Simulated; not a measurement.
**Vibrations at H_i in LaNbO4 (I4_1/a)**

Aim: the vibrational modes that H_i brings to LaNbO4 (I4_1/a) at charge +1. Model: a cell of 48 host atoms with 1 H put in, relaxed beforehand.

Calculated with an electronic-structure code; plane-wave PAW DFT, LDA; finite-displacement force constants among the atoms nearest to a defect, the others at rest.

## Step 1: The starting structure

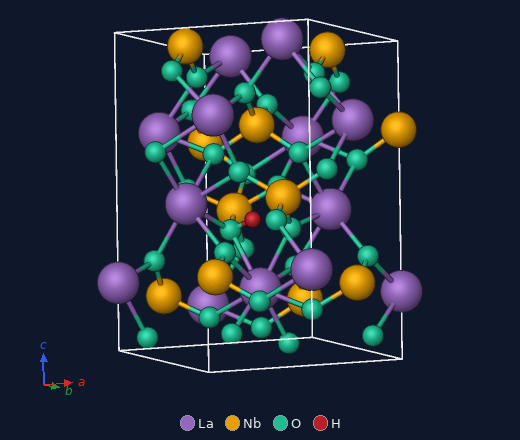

Start, viewed slightly off an axis; lanthanum purple, niobium orange, oxygen teal, hydrogen red. Some periodic images of atoms are drawn too.

The cell holds 49 atoms: 8 La, 8 Nb, 32 O and 1 H. Its edges and angles: a = 7.533 Å, b = 7.533 Å, c = 11.315 Å, α = 90.0°, β = 90.0°, γ = 90.0°. It derives from LaNbO4 (space group I4_1/a). Nearest the centre at fractional (0.000, 1.000, 0.285): H49 at 0.91 Å, O27 at 1.74 Å, O22 at 1.88 Å, O17 at 2.11 Å, O32 at 2.21 Å, O35 at 2.33 Å, O46 at 2.35 Å, Nb9 at 2.52 Å. The cell carries charge +1.

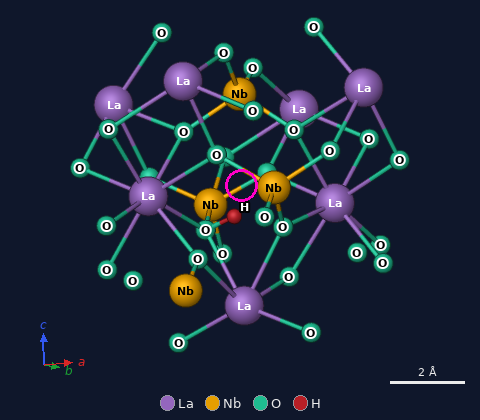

The atoms within 5 Å of the centre. A ring marks the centre wherever it is empty. Bonds to atoms that aren't drawn are left out.

The cell's shortest repeat is 7.5 Å.

## Step 2: Vibrational modes, charge +1

Displacing only the atoms next to the defect is far cheaper than the whole cell and serves for modes that stay there; each atom costs up to six self-consistent solves.

The 7 atoms nearest to the defect's light atom are displaced in turn, the others stay at rest.

phon.qp1/input.yaml reads:

```yaml
crystal:
  lattice:
    - [5.3268258, 5.3268258, 0.0]
    - [-5.3268258, 5.3268258, 0.0]
    - [0.0, 0.0, 11.31488609]
  atoms:
    - { symbol: La, position: [0.00450520482, -0.00059354157, -0.00730250609] }
    - { symbol: La, position: [0.00468711338, 0.4966506576, 0.50408264912] }
    - { symbol: La, position: [0.49638718446, -0.00624198973, 0.50213423929] }
    - { symbol: La, position: [0.49985252549, 0.50421667773, -0.00204609813] }
    - { symbol: La, position: [0.25426910487, 0.25464008212, 0.24934561244] }
    - { symbol: La, position: [0.25165023126, 0.74622950542, 0.74989165348] }
    - { symbol: La, position: [0.75168524556, 0.24868292047, 0.75052897251] }
    - { symbol: La, position: [0.74325184518, 0.74797368066, 0.25233658769] }
    - { symbol: Nb, position: [-0.00022989418, -0.00554781819, 0.50700241842] }
    - { symbol: Nb, position: [0.00070248344, 0.50387303081, -0.00440433634] }
    - { symbol: Nb, position: [0.50155236836, 0.00807140194, -0.00895529838] }
    - { symbol: Nb, position: [0.50327658709, 0.490355789, 0.50523650815] }
    - { symbol: Nb, position: [0.25446078943, 0.24521120912, 0.74969124135] }
    - { symbol: Nb, position: [0.24317978975, 0.7536868525, 0.2532489495] }
    - { symbol: Nb, position: [0.7461830797, 0.27943526872, 0.26809170283] }
    - { symbol: Nb, position: [0.75176769117, 0.74388918011, 0.74761054286] }
    - { symbol: O, position: [0.19892971453, 0.03228032878, 0.41452029834] }
    - { symbol: O, position: [0.21118058206, 0.54143375937, 0.91256833119] }
    - { symbol: O, position: [0.71787518154, 0.04667535585, 0.91739620185] }
    - { symbol: O, position: [0.70226982999, 0.50092411255, 0.40019156243] }
    - { symbol: O, position: [0.21910370135, 0.45181141906, 0.66344521787] }
    - { symbol: O, position: [0.18130701284, 0.96278877952, 0.17359731365] }
    - { symbol: O, position: [0.70866357157, 0.45807093476, 0.16231600071] }
    - { symbol: O, position: [0.71289159938, 0.9522418414, 0.66565556942] }
    - { symbol: O, position: [0.28029647811, 0.0392609238, 0.66137359719] }
    - { symbol: O, position: [0.29657268198, 0.55342390428, 0.16551593946] }
    - { symbol: O, position: [0.82885851217, 0.05370883156, 0.18764746866] }
    - { symbol: O, position: [0.77570554457, 0.53957494947, 0.65480531359] }
    - { symbol: O, position: [0.30175837633, 0.45766260927, 0.41684496877] }
    - { symbol: O, position: [0.28939395873, 0.95858238479, 0.91253374024] }
    - { symbol: O, position: [0.79228161127, 0.46270102436, 0.91058798526] }
    - { symbol: O, position: [0.79596765773, 0.94914173943, 0.4206974267] }
    - { symbol: O, position: [0.45609579495, 0.27198587278, 0.8442672343] }
    - { symbol: O, position: [0.45320144565, 0.79153995719, 0.33622410969] }
    - { symbol: O, position: [0.96612732368, 0.29650494298, 0.33776961005] }
    - { symbol: O, position: [0.95548337236, 0.77793844775, 0.83708768681] }
    - { symbol: O, position: [0.46914729097, 0.20067173926, 0.08975541218] }
    - { symbol: O, position: [0.46637066261, 0.70042986807, 0.58572503937] }
    - { symbol: O, position: [0.95764728948, 0.20538097193, 0.58711981084] }
    - { symbol: O, position: [0.95904872274, 0.70370241445, 0.08755045821] }
    - { symbol: O, position: [0.04676517358, 0.30131914456, 0.08189445246] }
    - { symbol: O, position: [0.03619155096, 0.78578677846, 0.5921938279] }
    - { symbol: O, position: [0.53047161115, 0.28500830803, 0.5927934081] }
    - { symbol: O, position: [0.5453085159, 0.81314173532, 0.0862303805] }
    - { symbol: O, position: [0.04738932282, 0.21449986746, 0.83439912242] }
    - { symbol: O, position: [0.04074988607, 0.70066836841, 0.3379303523] }
    - { symbol: O, position: [0.54069452692, 0.19970385886, 0.33768256179] }
    - { symbol: O, position: [0.54775488791, 0.71773307744, 0.83815819648] }
    - { symbol: H, position: [-0.04614096831, 0.03347173803, 0.21426539338] }
  host:
    repeats: [1, 1, 1]
    atoms:
      - { symbol: La, position: [0.0, 0.0, 0.0] }
      - { symbol: La, position: [0.0, 0.5, 0.5] }
      # ... 46 more atoms of the perfect host
total_charge: 1
basis:
  ecutwfc: 700
  xc_grid: 2
hamiltonian:
  xc: lda
kpoints:
  mp_grid: { grid: [1, 1, 1] }
scf:
  occupations: { method: fermi_dirac, width: 0.01 }
  max_iter: 80
output: {}
checkpoint:
  read: "../qp1.relax_smeared.run"
  write: "../phon.qp1.run"
  compress: false
  write_wavefunctions: false
  write_every: 100000
phonons:
  supercell: [1, 1, 1]
  displaced_sites: [0, 14, 21, 26, 34, 40, 48]
```

Command:

```console
$ dft run input.yaml --threads 4 --pin off --max-ram 7536MiB --backend cpu --events-out ev --progress --plain --runs-dir out
```

Numbers of over 12 decimals in the logs are rounded to 6 here.

What it wrote:

```text
[... repeated set-up lines and file paths are left out, and long positions are rounded to six places ...]
Engine: dft, x86_64-unknown-linux-gnu
Pseudopotentials: kind: paw
Pseudopotential: La, paw, valence charge 11, recommended cutoff 420 eV (normal), La.paw
Pseudopotential: Nb, paw, valence charge 13, recommended cutoff 420 eV (normal), Nb.paw
Pseudopotential: O, paw, valence charge 6, recommended cutoff 420 eV (normal), O.paw
Pseudopotential: H, paw, valence charge 1, recommended cutoff 420 eV (normal), H.paw
Functional definition: SPW92
  exchange = slater_x
  correlation = pw_c
Crystal: 49 atoms, lattice volume = 642.121 Å³
Basis set: ecut = 700 eV, 27045 PW (Γ), exchange–correlation on 144×144×200 points (8 copies of the dense FFT grid, shifted against one another)
Bands: 241, of which v1, the nominal top of the filled ones, is band 192 counted from 1 (191 counted from 0)
Symmetry: 1 space group operations
k-points: 1
Non-local potential: La, projectors of the file, l = 0: 3, l = 1: 2, l = 2: 2, l = 3: 3
Non-local potential: Nb, projectors of the file, l = 0: 3, l = 1: 2, l = 2: 2, l = 3: 1
Non-local potential: O, projectors of the file, l = 0: 2, l = 1: 2, l = 2: 1
Non-local potential: H, projectors of the file, l = 0: 2, l = 1: 1
PAW form: soft (Blöchl's): semilocal exchange-correlation on the pseudo side does not see the compensation charge
PAW frozen core: La, regenerated for the run's functional, and the local potential with it (the file was generated under x = pbe(κ = 0.804, μ = 0.219515), c = pbe(β = 0.066725))
PAW frozen core: Nb, regenerated for the run's functional, and the local potential with it (the file was generated under x = pbe(κ = 0.804, μ = 0.219515), c = pbe(β = 0.066725))
PAW frozen core: O, regenerated for the run's functional, and the local potential with it (the file was generated under x = pbe(κ = 0.804, μ = 0.219515), c = pbe(β = 0.066725))
PAW one-centre angular grid: La, 590 points (default); XC on 64 Gauss nodes
PAW one-centre angular grid: Nb, 590 points (default); XC on 64 Gauss nodes
PAW one-centre angular grid: O, 110 points (default); XC on 64 Gauss nodes
PAW one-centre angular grid: H, 110 points (default); XC on 64 Gauss nodes
Initial density: read from a saved state, or passed on in memory by an earlier SCF of this step, an earlier step, the calling program or the single point that the run made first
Initial wavefunctions: those read from a saved state, or passed on in memory by an earlier step or the calling program
Functional: x = slater, c = lda
iter 1 solved again at ethr=1.54e-11 eV; its pass at ethr=3.10e-3 eV (dr2=5.93e-8 eV) is discarded
SCF iter   1: F=—  HF=-102016.949936 eV  |F-HF|=—  |Δ(HF+E_count)|=         —  Δρ=3.25e-6  dr2=5.93e-8  ethr=1.54e-11  ⟨swp⟩=3.0  Hψ=678  notcnv=0
preconditioner: auto → Resta (q_TF=auto, 2.504 Å⁻¹)  ε∞=5.6  [insulator: Δε(μ)=3.760 eV  Ē_g=11.864 eV  σ=0.010 eV  W_gap=1.00  n_scr=172 (ndim 8)  ℏωp=25.5 eV  f_vac=0.021  D(μ)=0.00/eV (n_scr^D=0)  ε∞_Penn≈5.6]
SCF iter   2: F=—  HF=-102016.949936 eV  |F-HF|=—  |Δ(HF+E_count)|=   7.45e-9  Δρ=1.40e-6  dr2=1.29e-8  ethr=1.54e-11  ⟨swp⟩=2.0  Hψ=393  notcnv=0
SCF iter   3: F=—  HF=-102016.949936 eV  |F-HF|=—  |Δ(HF+E_count)|=  5.82e-10  Δρ=7.84e-7  dr2=4.79e-9  ethr=3.37e-12  ⟨swp⟩=2.0  Hψ=393  notcnv=0
SCF iter   4: F=—  HF=-102016.949936 eV  |F-HF|=—  |Δ(HF+E_count)|=  4.22e-10  Δρ=6.53e-7  dr2=2.51e-9  ethr=1.25e-12  ⟨swp⟩=2.0  Hψ=393  notcnv=0
SCF iter   5: F=—  HF=-102016.949936 eV  |F-HF|=—  |Δ(HF+E_count)|=  3.06e-10  Δρ=1.25e-7  dr2=1.20e-10  ethr=1.00e-12  ⟨swp⟩=2.0  Hψ=384  notcnv=0
SCF iter   6: F=-102016.949936 eV  HF=-102016.949936 eV  |F-HF|=5.82e-11  |Δ(HF+E_count)|=    0.00e0  Δρ=5.09e-8  dr2=1.67e-11  ethr=1.00e-12  ⟨swp⟩=4.0  Hψ=781  notcnv=0
SCF 1 converged in 6 iterations: F = -102016.949936 eV  dr2 = 1.67e-11
[...]
SCF 9 converged in 4 iterations: F = -102016.949889 eV  dr2 = 2.57e-12
[...]
SCF 10 converged in 9 iterations: F = -102016.949905 eV  dr2 = 2.29e-12
[...]
SCF 11 converged in 4 iterations: F = -102016.949904 eV  dr2 = 1.36e-12
[...]
SCF 12 converged in 9 iterations: F = -102016.949902 eV  dr2 = 2.76e-12
[...]
SCF 13 converged in 4 iterations: F = -102016.949896 eV  dr2 = 1.56e-12
[...]
SCF 14 converged in 9 iterations: F = -102016.949891 eV  dr2 = 5.25e-12
[...]
SCF 39 converged in 4 iterations: F = -102016.949889 eV  dr2 = 2.51e-12
[...]
SCF 40 converged in 10 iterations: F = -102016.949885 eV  dr2 = 5.22e-13
[...]
SCF 41 converged in 4 iterations: F = -102016.949891 eV  dr2 = 2.70e-12
[...]
SCF 42 converged in 9 iterations: F = -102016.949906 eV  dr2 = 4.25e-12
[...]
SCF 43 converged in 4 iterations: F = -102016.949897 eV  dr2 = 1.26e-12
SCF converged after 6 iterations
Free energy (F): -102016.949936 eV
Harris-Foulkes:  -102016.949936 eV  (|F-HF|=5.82e-11)
Internal energy: -102016.949936 eV  (E = F + TS)
E sigma→0 (E₀):  -102016.949936 eV
Fermi energy:    10.890394 eV
--- Per-component energies (eV) ---
  E_band       = -1325.540402
  E_kinetic    = 10304.882842
  E_local      = -21067.774017  (includes V_loc(G=0)·N_el)
  E_nonlocal   = 3370.165740
  E_hartree    = 7276.021217
  E_xc         = -4836.203122
  E_vxc        = -5881.263663  (∫ρ·V_xc dr)
  E_paw        = -70380.451037  (= ΣΔE_a)
  E_vpaw       = -2603.601174  (= ΣTr[D̂ρ^β])
  E_aug_tail   = 0.007462  (compensation charges beyond the density's cutoff)
  E_ewald      = -26692.687792
  E_core_change = 9.088773  (= ΣΔE_core)
  E_smearing   = -0.000000  (= −TS)
  E_closure    = -0.000000  (closes the sum)
  E_deformation_potential = 19.481850  (in the stress; not in F)
  Σ components = -102016.949936   (vs F -102016.949936, Δ=0.00e0)
--- Forces (eV/Å), atoms counted from 1 ---
  atom   1  La    -0.00129689    -0.00082246    -0.00295615
  atom   2  La     0.00033738     0.00192170     0.00146095
  [... 5 atoms left out ...]
  atom   8  La    -0.00295594    -0.00063446     0.00115811
  atom   9  Nb     0.00021182    -0.00013462    -0.00145305
  [... 4 atoms left out ...]
  atom  14  Nb    -0.00015973     0.00052799     0.00013652
  [... 2 atoms left out ...]
  atom  17  O      0.00258706     0.00088795    -0.00186620
  [... 4 atoms left out ...]
  atom  22  O      0.00100571    -0.00054359     0.00011764
  [... 4 atoms left out ...]
  atom  27  O     -0.00671712    -0.00354625    -0.00466259
  [... 4 atoms left out ...]
  atom  32  O     -0.00196948     0.00061462     0.00143605
  [... 2 atoms left out ...]
  atom  35  O      0.00052475    -0.00117656     0.00186036
  [... 10 atoms left out ...]
  atom  46  O     -0.00055062    -0.00137733    -0.00007514
  [... 2 atoms left out ...]
  atom  49  H      0.00449944     0.00325972     0.00410783
  max |Σ_I F_I| component: 1.87e-6 eV/Å
--- Band table (eV) ---
  k-point 0: bands = ["-45.0868", "-44.8396", "-44.6855", "-44.6772", [... 233 left out ...] "14.8433", "14.8575", "14.8733", "14.8951"]
--- Phonons: 42 displaced members + reference (amplitude 0.0025 Å, Σ member SCF iterations 285) ---
  symmetry images taken by strict's conditions (phonons.symmetry_images: auto; settled by no image being taken that strict refuses)
  force constants formed among 7 of 49 sites (La 0, Nb 14, O 21, O 26, O 34, O 40, H 48); the other 42 at rest. The modes move the named sites alone.
  the frequencies, the zero-point energy and the sums are of the block with the acoustic sum rule laid on its rows. Row sums over every site: 2.5e-4 eV/Å² at the most
  transpose residual: 2.5e-4 eV/Å²
  largest component of a force at the reference: 6.7e-3 eV/Å on a named site, 3.5e-3 eV/Å on a site at rest
  frequencies among the named sites at Γ of the cell (cm⁻¹): 131.07 142.19 162.84 169.46 209.07 225.05 235.44 249.03 310.29 329.22 352.31 384.25 397.61 412.47 514.51 626.25 681.60 738.05 857.74 978.77 3195.37
  unstable modes among the named sites: 0
  frequencies as built, with no sum rule (cm⁻¹): 131.07 142.19 162.84 169.46 209.08 225.05 235.44 249.03 310.29 329.22 352.31 384.25 397.61 412.47 514.51 626.25 681.60 738.05 857.75 978.76 3195.37
  zero-point energy: 0.700671 eV/cell   skipped modes (ω ≤ 0): 0
  not written: the harmonic force-constant file, the file of eigenvectors (these modes' are written with the force constants), the density of states and the dispersion, which are of every site
```

The job ended after 4.2 min (4 threads of Intel Xeon Platinum 8259CL at 2.50GHz (Skylake/Cascade Lake), shared host; peak memory 1.7 GiB; 15 min of CPU time).

Frequencies (cm⁻¹): 131, 142, 163, 169, 209, 225, 235, 249, 310, 329, 352, 384, 398, 412, 515, 626, 682, 738, 858, 979, 3195.

The highest modes, neighbours within 0.3 cm⁻¹ together, with the atoms that hold the largest share of the mass-weighted motion:

| mode (cm⁻¹) | modes | mostly on | share |
| --- | --- | --- | --- |
| 3195 | 1 | H49 | 0.94 |
| 979 | 1 | H49 | 0.95 |
| 858 | 1 | H49 | 0.89 |
| 738 | 1 | O35 | 0.86 |
| 682 | 1 | O41 | 0.84 |
| 626 | 1 | O22 | 0.83 |
| 515 | 1 | O27 | 0.83 |
| 412 | 1 | O35 | 0.77 |
| 398 | 1 | 4 O atoms | 0.91 |
| 384 | 1 | Nb15 | 0.75 |
| 352 | 1 | 4 O atoms | 0.94 |
| 329 | 1 | 3 O atoms | 0.64 |

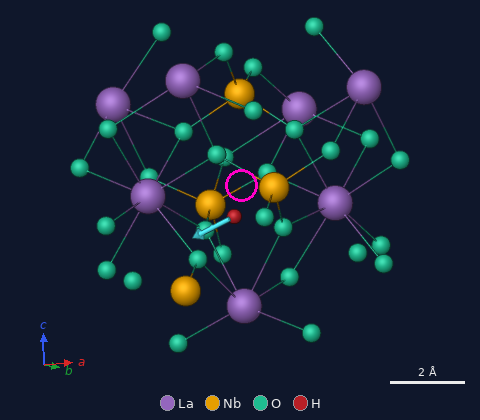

Displacements in the mode at 3195 cm⁻¹; arrows are exaggerated. A ring marks the centre wherever it is empty. Bonds to atoms that aren't drawn are left out.

The same force constants with one atom's mass changed (harmonic; one of equivalent atoms and modes; a selection: the three modes with most weight on each atom were tried, and rows pass where the shift fits the atom's share). 0.113 u is the muon, whose zero-point motion makes the harmonic value poor.

| atom | mass (u) | new mass (u) | mode (cm⁻¹) | with the new mass (cm⁻¹) | old over new |
| --- | --- | --- | --- | --- | --- |
| H49 | 1.008 | 0.113 | 3195 | 9274 | 0.345 |
| H49 | 1.008 | 0.113 | 979 | 2870 | 0.341 |
| H49 | 1.008 | 2.014 | 3195 | 2327 | 1.373 |
| H49 | 1.008 | 2.014 | 979 | 720 | 1.360 |
| H49 | 1.008 | 3.016 | 3195 | 1955 | 1.634 |
| H49 | 1.008 | 3.016 | 979 | 605 | 1.618 |
| O22 | 15.999 | 17.999 | 626 | 595 | 1.052 |
| O27 | 15.999 | 17.999 | 514 | 490 | 1.050 |
| O22 | 15.999 | 17.999 | 398 | 388 | 1.024 |
| O27 | 15.999 | 17.999 | 352 | 346 | 1.018 |
| O27 | 15.999 | 17.999 | 310 | 301 | 1.032 |
| O22 | 15.999 | 17.999 | 235 | 232 | 1.016 |

## Step 3: Results

```yaml
atoms_displaced: 7
highest_modes: 3195, 979, 858, 738 cm⁻¹
highest_mode_lies_on: H49, share 0.94
```

The highest mode among the displaced atoms lies at 3195 cm⁻¹, with a share of 0.94 on H49. More than 3 % above the host's highest zone-centre mode (826 cm⁻¹, from a linear-response run of the host's unit cell, which may be at another functional or a lower cutoff, so it is good to some per cent) lie 3195 cm⁻¹ (H49), 979 cm⁻¹ (H49), 858 cm⁻¹ (H49). A mode above the host's spectrum can't spread into the crystal, and holding atoms can only lower the highest mode, so that one is local unless the host has higher modes off the zone centre. In the relaxed cell the nearest neighbours of H49 are O27 at 1.00 Å, O22 at 1.85 Å and O35 at 2.43 Å. Deuterium moves the 3195 cm⁻¹ mode to 2327 cm⁻¹, a ratio of 1.373 against √2 = 1.414 for a hydrogen on a fixed wall. These values are harmonic: anharmonicity lowers a free stretch of hydrogen by some per cent, and for hydrogen in a short hydrogen bond or a bridge it is much larger. Limits: harmonic modes at zero temperature, the far atoms held, one cell of 49 atoms sampled at the zone centre, and LDA's own bond lengths, which move frequencies by a few per cent.

[Logs are printed without paths, hosts, clocks, repeated set-up lines and the standing remarks that a program may print on its own settings, such as how far it seeks lower states.]

[Hosts, paths, dates, database ids (printed as entryN), source tags and the programs' standing remarks are cut or masked in the printed files.]

[For some hosts the program warned that the k-mesh of the response run may be too coarse for force constants and the static dielectric constant; such warnings are not shown here.]
